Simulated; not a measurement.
Elastic-constant calculation of TiRh

- system: TiRh (Pm-3m, 2 atoms in the cell)
- method: DFT, PBEsol, PAW with the program's default frozen-core files, scalar-relativistic; elastic constants from stresses of strained cells, no spin polarisation

The structure derives from a Materials Project entry. It belongs to a series of runs on one base structure; here: under 2 GPa. Figures and captions count atoms from 1; the log counts them from 0 in places.

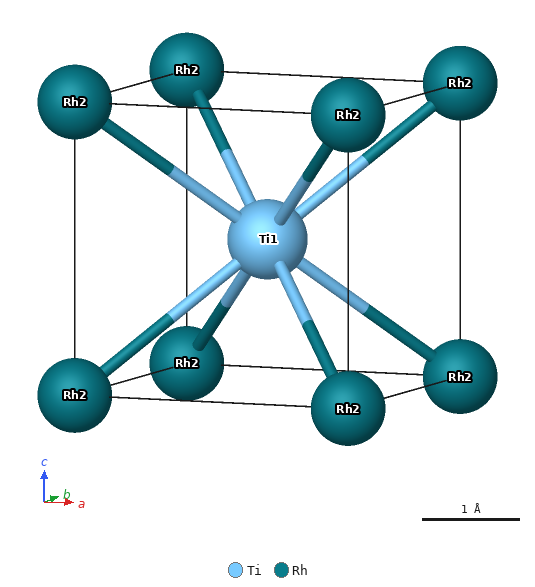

Fig. 1: The structure (ball-and-stick view of the cell of the calculation, seen slightly off an axis; atoms are numbered from 1 in the order of the input).

**The input**
```yaml
crystal:
  lattice:
    - [3.06188877369, 0.0, 0.0]
    - [0.0, 3.06188877369, 0.0]
    - [0.0, 0.0, 3.06188877369]
  atoms:
    - { symbol: Ti, position: [0.5, 0.5, 0.5] }
    - { symbol: Rh, position: [0.0, 0.0, 0.0] }
kpoints:
  mp_grid: { grid: [16, 16, 16] }
scf:
  occupations: { method: fermi_dirac, width: 0.08 }
hamiltonian:
  xc: pbesol
  pseudopotentials: { kind: paw }
elastic:
  mode: relaxed_ion
  stencil: two_point
  amplitude: 0.005
```

Launched with:
```bash
dft run input.yaml --threads 1 --pin off --max-ram 3072MiB --backend cpu --events-out ev --progress --plain --runs-dir out
```

**The program's output**
```
Engine: dft, aarch64-unknown-linux-gnu
Pseudopotentials: kind: paw
Pseudopotential: Ti, paw, valence charge 12, recommended cutoff 420 eV (normal), Ti.paw
Pseudopotential: Rh, paw, valence charge 17, recommended cutoff 420 eV (normal), Rh.paw
Functional definition: PBEsol
  exchange = pbesol_x
  correlation = pbesol_c
Crystal: 2 atoms, lattice volume = 28.706 Å³
Basis set: ecut = 420 eV, 587 PW (Γ), exchange–correlation on 48×48×48 points (8 copies of the dense FFT grid, shifted against one another)
Bands: 19, of which v1, the nominal top of the filled ones, is band 15 counted from 1 (14 counted from 0)
Symmetry: 48 space group operations
Space group: Pm-3m (ITA 221), of the structure as read, at distance tolerance 3.1e-5 Å
k-points: 165 of 4096
Non-local potential: Ti, projectors of the file, l = 0: 3, l = 1: 2, l = 2: 3, l = 3: 1
Non-local potential: Rh, projectors of the file, l = 0: 3, l = 1: 2, l = 2: 2, l = 3: 1
PAW form: soft (Blöchl's): semilocal exchange-correlation on the pseudo side does not see the compensation charge
PAW frozen core: Ti, regenerated for the run's functional, and the local potential with it (the file was generated under x = pbe(κ = 0.804, μ = 0.2195149727645171), c = pbe(β = 0.06672455060314922))
PAW frozen core: Rh, regenerated for the run's functional, and the local potential with it (the file was generated under x = pbe(κ = 0.804, μ = 0.2195149727645171), c = pbe(β = 0.06672455060314922))
PAW one-centre angular grid: Ti, 590 points (default); XC on 64 Gauss nodes
PAW one-centre angular grid: Rh, 590 points (default); XC on 64 Gauss nodes
Initial density: superposition of atomic densities (neutral atoms: chi_scale 0, normalization atom), corrected by the library's trained network
Initial wavefunctions: pseudopotential atomic-orbital guess
Functional: x = pbesol(κ = 0.804, μ = 0.12345679012345678), c = pbesol(β = 0.046)
SCF iter   1: F=—  HF=-8814.129463 eV  |F-HF|=—  |Δ(HF+E_count)|=         —  Δρ=1.24e-2  dr2=5.45e-2  ethr=1.77e-3  ⟨swp⟩=4.2  Hψ=12215  notcnv=0
preconditioner: auto → none  [metal: Δε(μ)=0.003 eV  Ē_g=4.867 eV  σ=0.080 eV  W_gap=0.01  n_scr=6 (ndim 8)  ℏωp=25.0 eV  f_vac=0.000  D(μ)=2.81/eV (n_scr^D=32)  sad-step TF]
SCF iter   2: F=—  HF=-8814.123606 eV  |F-HF|=—  |Δ(HF+E_count)|=   5.86e-3  Δρ=6.88e-3  dr2=2.01e-2  ethr=1.88e-4  ⟨swp⟩=2.0  Hψ=4955  notcnv=0
SCF iter   3: F=—  HF=-8814.121079 eV  |F-HF|=—  |Δ(HF+E_count)|=   2.53e-3  Δρ=1.34e-3  dr2=8.28e-4  ethr=6.94e-5  ⟨swp⟩=1.2  Hψ=3185  notcnv=0
SCF iter   4: F=—  HF=-8814.121029 eV  |F-HF|=—  |Δ(HF+E_count)|=   4.97e-5  Δρ=1.74e-4  dr2=5.81e-6  ethr=2.85e-6  ⟨swp⟩=1.5  Hψ=3281  notcnv=0
SCF iter   5: F=—  HF=-8814.121035 eV  |F-HF|=—  |Δ(HF+E_count)|=   6.04e-6  Δρ=1.20e-5  dr2=2.14e-8  ethr=2.00e-8  ⟨swp⟩=2.7  Hψ=5885  notcnv=0
SCF iter   6: F=—  HF=-8814.121036 eV  |F-HF|=—  |Δ(HF+E_count)|=   1.02e-6  Δρ=1.22e-6  dr2=1.66e-10  ethr=7.39e-11  ⟨swp⟩=2.0  Hψ=5562  notcnv=0
SCF iter   7: F=—  HF=-8814.121036 eV  |F-HF|=—  |Δ(HF+E_count)|=  3.46e-11  Δρ=1.90e-7  dr2=7.34e-12  ethr=5.72e-13 (applied; sched 1.00e-12)  ⟨swp⟩=2.1  Hψ=5479  notcnv=0
SCF iter   8: F=-8814.121036 eV  HF=-8814.121036 eV  |F-HF|=0.00e0  |Δ(HF+E_count)|=  1.82e-12  Δρ=1.98e-8  dr2=9.04e-14  ethr=1.00e-12  ⟨swp⟩=3.0  Hψ=11918  notcnv=0
SCF 1 converged in 8 iterations: F = -8814.121036 eV  dr2 = 9.04e-14
  greatest PAW one-centre occupation: 1.000 electrons in one spin orbital (limit 2), on the Rh atom at site 1 (counted from 0), in its partial waves of l = 0
Crystal: 2 atoms, lattice volume = 28.562 Å³
Basis set: ecut = 420 eV, 579 PW (Γ), exchange–correlation on 48×48×48 points (8 copies of the dense FFT grid, shifted against one another)
Symmetry: 16 space group operations
k-points: 405 of 4096
Initial density: handed on by an earlier stage of this run
Initial wavefunctions: those handed on with the density
iter 1 solved again at ethr=7.92e-6 eV; its pass at ethr=3.10e-3 eV (dr2=2.30e-3 eV) is discarded
SCF iter   1: F=—  HF=-8814.119099 eV  |F-HF|=—  |Δ(HF+E_count)|=         —  Δρ=2.27e-3  dr2=2.09e-3  ethr=7.92e-6  ⟨swp⟩=2.6  Hψ=38533  notcnv=0
preconditioner: auto → none  [metal: Δε(μ)=0.003 eV  Ē_g=4.887 eV  σ=0.080 eV  W_gap=0.01  n_scr=6 (ndim 8)  ℏωp=25.1 eV  f_vac=0.000  D(μ)=2.75/eV (n_scr^D=32)]
SCF iter   2: F=—  HF=-8814.118914 eV  |F-HF|=—  |Δ(HF+E_count)|=   1.84e-4  Δρ=8.18e-4  dr2=2.72e-4  ethr=7.21e-6  ⟨swp⟩=1.0  Hψ=7701  notcnv=0
SCF iter   3: F=—  HF=-8814.118883 eV  |F-HF|=—  |Δ(HF+E_count)|=   3.17e-5  Δρ=3.17e-4  dr2=4.11e-5  ethr=9.40e-7  ⟨swp⟩=1.7  Hψ=8454  notcnv=0
SCF iter   4: F=—  HF=-8814.118886 eV  |F-HF|=—  |Δ(HF+E_count)|=   3.24e-6  Δρ=5.83e-5  dr2=3.86e-7  ethr=1.42e-7  ⟨swp⟩=2.1  Hψ=9580  notcnv=0
SCF iter   5: F=—  HF=-8814.118886 eV  |F-HF|=—  |Δ(HF+E_count)|=   4.47e-7  Δρ=1.58e-5  dr2=2.29e-8  ethr=1.33e-9  ⟨swp⟩=2.0  Hψ=13379  notcnv=0
SCF iter   6: F=—  HF=-8814.118886 eV  |F-HF|=—  |Δ(HF+E_count)|=   4.47e-9  Δρ=2.49e-6  dr2=9.96e-10  ethr=7.88e-11  ⟨swp⟩=2.0  Hψ=12619  notcnv=0
SCF iter   7: F=—  HF=-8814.118886 eV  |F-HF|=—  |Δ(HF+E_count)|=  2.89e-10  Δρ=3.31e-7  dr2=2.14e-11  ethr=3.43e-12  ⟨swp⟩=2.5  Hψ=13685  notcnv=0
SCF iter   8: F=—  HF=-8814.118886 eV  |F-HF|=—  |Δ(HF+E_count)|=  1.82e-12  Δρ=7.41e-8  dr2=1.60e-12  ethr=7.39e-14 (applied; sched 1.00e-12)  ⟨swp⟩=2.1  Hψ=11715  notcnv=0
SCF iter   9: F=-8814.118886 eV  HF=-8814.118886 eV  |F-HF|=0.00e0  |Δ(HF+E_count)|=  1.82e-12  Δρ=1.51e-8  dr2=5.93e-14  ethr=1.00e-12  ⟨swp⟩=2.8  Hψ=29426  notcnv=0
SCF 2 converged in 9 iterations: F = -8814.118886 eV  dr2 = 5.93e-14
Crystal: 2 atoms, lattice volume = 28.849 Å³
iter 1 solved again at ethr=2.73e-9 eV; its pass at ethr=3.10e-3 eV (dr2=7.91e-7 eV) is discarded
SCF iter   1: F=—  HF=-8814.122425 eV  |F-HF|=—  |Δ(HF+E_count)|=         —  Δρ=9.42e-5  dr2=7.91e-7  ethr=2.73e-9  ⟨swp⟩=2.1  Hψ=36983  notcnv=0
preconditioner: auto → none  [metal: Δε(μ)=0.004 eV  Ē_g=4.840 eV  σ=0.080 eV  W_gap=0.01  n_scr=6 (ndim 8)  ℏωp=24.9 eV  f_vac=0.000  D(μ)=2.76/eV (n_scr^D=32)]
SCF iter   2: F=—  HF=-8814.122433 eV  |F-HF|=—  |Δ(HF+E_count)|=   8.15e-6  Δρ=4.44e-5  dr2=1.23e-7  ethr=2.73e-9  ⟨swp⟩=1.0  Hψ=7696  notcnv=0
SCF iter   3: F=—  HF=-8814.122433 eV  |F-HF|=—  |Δ(HF+E_count)|=   6.40e-8  Δρ=8.05e-6  dr2=1.14e-8  ethr=4.23e-10  ⟨swp⟩=1.6  Hψ=8219  notcnv=0
SCF iter   4: F=—  HF=-8814.122433 eV  |F-HF|=—  |Δ(HF+E_count)|=  3.13e-10  Δρ=1.35e-6  dr2=9.79e-11  ethr=3.93e-11  ⟨swp⟩=2.2  Hψ=10944  notcnv=0
SCF iter   5: F=—  HF=-8814.122433 eV  |F-HF|=—  |Δ(HF+E_count)|=  7.28e-12  Δρ=2.20e-7  dr2=4.92e-12  ethr=3.38e-13 (applied; sched 1.00e-12)  ⟨swp⟩=2.0  Hψ=13313  notcnv=0
SCF iter   6: F=—  HF=-8814.122433 eV  |F-HF|=—  |Δ(HF+E_count)|=  1.82e-12  Δρ=3.69e-8  dr2=1.12e-13  ethr=1.70e-14 (applied; sched 1.00e-12)  ⟨swp⟩=3.0  Hψ=14602  notcnv=0
SCF iter   7: F=-8814.122433 eV  HF=-8814.122433 eV  |F-HF|=0.00e0  |Δ(HF+E_count)|=  1.82e-12  Δρ=8.47e-9  dr2=5.34e-15  ethr=1.00e-12  ⟨swp⟩=4.0  Hψ=22797  notcnv=0
SCF 3 converged in 7 iterations: F = -8814.122433 eV  dr2 = 5.34e-15
Symmetry: 8 space group operations
k-points: 657 of 4096
iter 1 solved again at ethr=1.44e-7 eV; its pass at ethr=3.10e-3 eV (dr2=4.19e-5 eV) is discarded
SCF iter   1: F=—  HF=-8814.120878 eV  |F-HF|=—  |Δ(HF+E_count)|=         —  Δρ=4.90e-4  dr2=2.00e-5  ethr=1.44e-7  ⟨swp⟩=2.7  Hψ=65315  notcnv=0
preconditioner: auto → none  [metal: Δε(μ)=0.005 eV  Ē_g=4.872 eV  σ=0.080 eV  W_gap=0.02  n_scr=6 (ndim 8)  ℏωp=25.0 eV  f_vac=0.000  D(μ)=2.74/eV (n_scr^D=32)]
SCF iter   2: F=—  HF=-8814.120884 eV  |F-HF|=—  |Δ(HF+E_count)|=   5.96e-6  Δρ=2.04e-4  dr2=3.32e-6  ethr=6.89e-8  ⟨swp⟩=1.0  Hψ=12483  notcnv=0
SCF iter   3: F=—  HF=-8814.120882 eV  |F-HF|=—  |Δ(HF+E_count)|=   2.11e-6  Δρ=1.95e-5  dr2=2.75e-8  ethr=1.15e-8  ⟨swp⟩=1.0  Hψ=12568  notcnv=0
SCF iter   4: F=—  HF=-8814.120883 eV  |F-HF|=—  |Δ(HF+E_count)|=   4.56e-7  Δρ=1.49e-6  dr2=3.47e-10  ethr=9.48e-11  ⟨swp⟩=2.2  Hψ=17933  notcnv=0
SCF iter   5: F=—  HF=-8814.120883 eV  |F-HF|=—  |Δ(HF+E_count)|=  5.46e-11  Δρ=6.03e-7  dr2=6.72e-11  ethr=1.20e-12  ⟨swp⟩=2.3  Hψ=23441  notcnv=0
SCF iter   6: F=—  HF=-8814.120883 eV  |F-HF|=—  |Δ(HF+E_count)|=  1.64e-11  Δρ=1.23e-7  dr2=1.04e-12  ethr=2.32e-13 (applied; sched 1.00e-12)  ⟨swp⟩=2.5  Hψ=19974  notcnv=0
SCF iter   7: F=-8814.120883 eV  HF=-8814.120883 eV  |F-HF|=1.82e-12  |Δ(HF+E_count)|=    0.00e0  Δρ=1.30e-8  dr2=8.62e-15  ethr=1.00e-12  ⟨swp⟩=4.0  Hψ=41953  notcnv=0
SCF 4 converged in 7 iterations: F = -8814.120883 eV  dr2 = 8.62e-15
iter 1 solved again at ethr=1.14e-10 eV; its pass at ethr=3.10e-3 eV (dr2=3.32e-8 eV) is discarded
SCF iter   1: F=—  HF=-8814.120875 eV  |F-HF|=—  |Δ(HF+E_count)|=         —  Δρ=3.62e-5  dr2=3.21e-8  ethr=1.14e-10  ⟨swp⟩=2.3  Hψ=62688  notcnv=0
SCF iter   2: F=—  HF=-8814.120883 eV  |F-HF|=—  |Δ(HF+E_count)|=   8.00e-6  Δρ=1.78e-5  dr2=6.36e-9  ethr=1.11e-10  ⟨swp⟩=2.3  Hψ=17739  notcnv=0
SCF iter   3: F=—  HF=-8814.120883 eV  |F-HF|=—  |Δ(HF+E_count)|=   3.51e-8  Δρ=4.73e-6  dr2=4.32e-10  ethr=2.19e-11  ⟨swp⟩=1.0  Hψ=12500  notcnv=0
SCF iter   4: F=—  HF=-8814.120883 eV  |F-HF|=—  |Δ(HF+E_count)|=   2.53e-9  Δρ=5.79e-7  dr2=1.46e-11  ethr=1.49e-12  ⟨swp⟩=2.6  Hψ=22387  notcnv=0
SCF iter   5: F=—  HF=-8814.120883 eV  |F-HF|=—  |Δ(HF+E_count)|=  3.46e-11  Δρ=4.25e-8  dr2=1.97e-13  ethr=5.05e-14 (applied; sched 1.00e-12)  ⟨swp⟩=1.7  Hψ=15793  notcnv=0
SCF iter   6: F=-8814.120883 eV  HF=-8814.120883 eV  |F-HF|=1.82e-12  |Δ(HF+E_count)|=  1.82e-12  Δρ=6.31e-9  dr2=6.29e-15  ethr=1.00e-12  ⟨swp⟩=3.8  Hψ=36512  notcnv=0
SCF 5 converged in 6 iterations: F = -8814.120883 eV  dr2 = 6.29e-15
SCF converged after 8 iterations
Free energy (F): -8814.121036 eV
Harris-Foulkes:  -8814.121036 eV  (|F-HF|=0.00e0)
Internal energy: -8814.063482 eV  (E = F + TS)
E sigma→0 (E₀):  -8814.092259 eV
Entropy (-TS):   -0.057555 eV (-28.777 meV/atom)
Fermi energy:    19.389289 eV
--- Per-component energies (eV) ---
  E_band       = -237.067710
  E_kinetic    = 848.441066
  E_local      = -2402.298192  (includes V_loc(G=0)·N_el)
  E_nonlocal   = 365.047364
  E_hartree    = 897.720982
  E_xc         = -318.957357
  E_vxc        = -401.661074  (∫ρ·V_xc dr)
  E_paw        = -4546.218035  (= ΣΔE_a)
  E_vpaw       = -442.039771  (= ΣTr[D̂ρ^β])
  E_aug_tail   = 0.000927  (compensation charges beyond the density's cutoff)
  E_ewald      = -3658.215822
  E_core_change = 0.415584  (= ΣΔE_core)
  E_smearing   = -0.057555  (= −TS)
  E_closure    = 0.000000  (closes the sum)
  Σ components = -8814.121036   (vs F -8814.121036, Δ=0.00e0)
--- Forces (eV/Å), atoms counted from 1 ---
  atom   1  Ti     0.00000000    -0.00000000     0.00000000
  atom   2  Rh    -0.00000000     0.00000000    -0.00000000
  max |Σ_I F_I| component: 1.99e-29 eV/Å
--- Stress (GPa, compression-positive) ---
        1.976735       0.000000       0.000000
        0.000000       1.976735       0.000000
        0.000000       0.000000       1.976735
  P = ⅓ Tr σ = 1.9767 GPa (19.767 kbar)
--- Band table (eV; the first three rows and the last of 165) ---
  k-point 0: bands = ["-59.5712", "-37.8685", "-27.4624", "-27.4624", "-27.4624", "-14.1101", "-14.1101", "-14.1101", "11.6103", "13.8375", "13.8375", "16.8848", "16.8848", "16.8848", "20.1971", "20.1971", "22.0014", "22.0014", "22.0014"]
  k-point 1: bands = ["-59.5709", "-37.8678", "-27.4659", "-27.4619", "-27.4619", "-14.1199", "-14.1099", "-14.1099", "11.6907", "13.8731", "13.8932", "16.8711", "16.8711", "16.9064", "20.1321", "20.2208", "21.8679", "21.8679", "21.9664"]
  k-point 2: bands = ["-59.5702", "-37.8659", "-27.4760", "-27.4606", "-27.4606", "-14.1478", "-14.1094", "-14.1094", "11.9269", "13.9780", "14.0544", "16.8330", "16.8330", "16.9694", "19.9439", "20.2866", "21.5239", "21.5239", "21.8651"]
  k-point 164: bands = ["-59.5504", "-37.8006", "-27.5441", "-27.5441", "-27.5441", "-14.3127", "-14.3127", "-14.3127", "15.1336", "15.1336", "15.1336", "17.4374", "17.4374", "17.4374", "18.5671", "18.5671", "21.9484", "21.9484", "27.8344"]
--- Elastic constants: 2 strain directions × 2 members + reference (group order 48) ---
  dense FFT box of the reference and of every strained cell: 24×24×24
  strains applied: 11, 23; error gains: componentwise 1.00 (the most a stress slope's error grows in a printed constant), spectral 1.73 (1 for all six strains in a standard setting)
  C = ∂σ_k/∂η_j (tension-positive GPa; Voigt order 11 22 33 23 13 12):
       167.927    238.678    238.678     -0.000     -0.000     -0.000
       238.678    167.927    238.678     -0.000     -0.000     -0.000
       238.678    238.678    167.927     -0.000     -0.000     -0.000
         0.000     -0.000     -0.000     66.666      0.000      0.000
         0.000      0.000     -0.000      0.000     66.666      0.000
         0.000     -0.000     -0.000      0.000      0.000     66.666
  reference stress σ⁰ (GPa):     -1.977     -1.977     -1.977     -0.000     -0.000     -0.000
  C* (energy form; C + prestress term) asymmetry max|C*_kj − C*_jk| = 2.842e-14 GPa — a small one proves nothing (zero by symmetry where the batch's group is 432, −43m or m−3m); a large one is finite-difference/SCF noise where every solve meets its electron count
  moduli (Voigt/Reuss/Hill, GPa): K = 215.09/215.09/215.09   G = 25.85/-433.43/-203.79   E = -893.59   ν = 1.192
  mechanically stable: NO (min eigenvalue of sym C = -70.75 GPa)
  strain η (Voigt 11):  stress-route row diagonal C_11 = 167.93 GPa, energy-path curvature d²(F+E_count+ΔE)/dδ²/Ω₀ = 167.90 GPa
         δ    σ_11 (GPa)             F (eV)   n_scf  n_hpsi   n_pw
    -5.000e-3      -2.8321       -8814.1188855       9  151088    579   relax 0 steps, max|allowed force component| 2.56e-30 eV/Å
     5.000e-3      -1.1528       -8814.1224334       7  120546    587   relax 0 steps, max|allowed force component| 3.16e-30 eV/Å
  strain η (Voigt 23):  stress-route row diagonal C_44 = 66.67 GPa, energy-path curvature d²(F+E_count+ΔE)/dδ²/Ω₀ = 67.64 GPa
         δ    σ_23 (GPa)             F (eV)   n_scf  n_hpsi   n_pw
    -5.000e-3      -0.3333       -8814.1208826       7  203405    587   relax 0 steps, max|allowed force component| 6.71e-30 eV/Å
     5.000e-3       0.3333       -8814.1208826       6  177331    587   relax 0 steps, max|allowed force component| 5.92e-30 eV/Å
```

**File elastic.tsv**
```
# convention: tension-positive GPa; Voigt order 11 22 33 23 13 12; engineering shear strains; stresses and constants hold the Pulay correction, whose part of sigma0, of c and of each member's stress the lines and columns named pulay_correction_..._gpa give (of
# sigma0_gpa = -1.9767351108e0 -1.9767351108e0 -1.9767351108e0 -0.0000000000e0 -0.0000000000e0 -4.6322223661e-17
# pulay_correction_sigma0_gpa = -5.4403470575e-2 -5.4403470575e-2 -5.4403470575e-2 -0.0000000000e0 -0.0000000000e0 -0.0000000000e0
# c_energy_asymmetry_gpa = 2.8421709430e-14
# group_order = 48
# error_gain_componentwise = 1.0000000000e0	error_gain_spectral = 1.7320508076e0
# k_voigt_gpa = 2.1509460257e2	k_reuss_gpa = 2.1509460257e2	k_hill_gpa = 2.1509460257e2
# g_voigt_gpa = 2.5849545956e1	g_reuss_gpa = -4.3343347423e2	g_hill_gpa = -2.0379196414e2
# youngs_gpa = -8.9358607537e2	poisson = 1.1923977207e0
# min_eigenvalue_gpa = -7.0751386515e1	stable = false
# k	c_k1_gpa	c_k2_gpa	c_k3_gpa	c_k4_gpa	c_k5_gpa	c_k6_gpa	c_energy_k1_gpa	c_energy_k2_gpa	c_energy_k3_gpa	c_energy_k4_gpa	c_energy_k5_gpa	c_energy_k6_gpa	pulay_correction_c_k1_gpa	pulay_correction_c_k2_gpa	pulay_correction_c_k3_gpa	pulay_correction_c_k4_gpa	pu
```

**Results in brief**

- outcome: converged
- space group (tolerance 0.01 Å): Pm-3m (221)
- electrons treated: 29
- free energy: −8814.1210 eV
- Fermi energy: 19.389 eV
- pressure: 1.98 GPa
- largest force (length of the vector): under 0.001 eV/Å
- hardware: 1 thread of Arm Neoverse V2, 24 GiB of memory available, shared host
- wall time: 63 s
- peak memory: 0.6 GiB
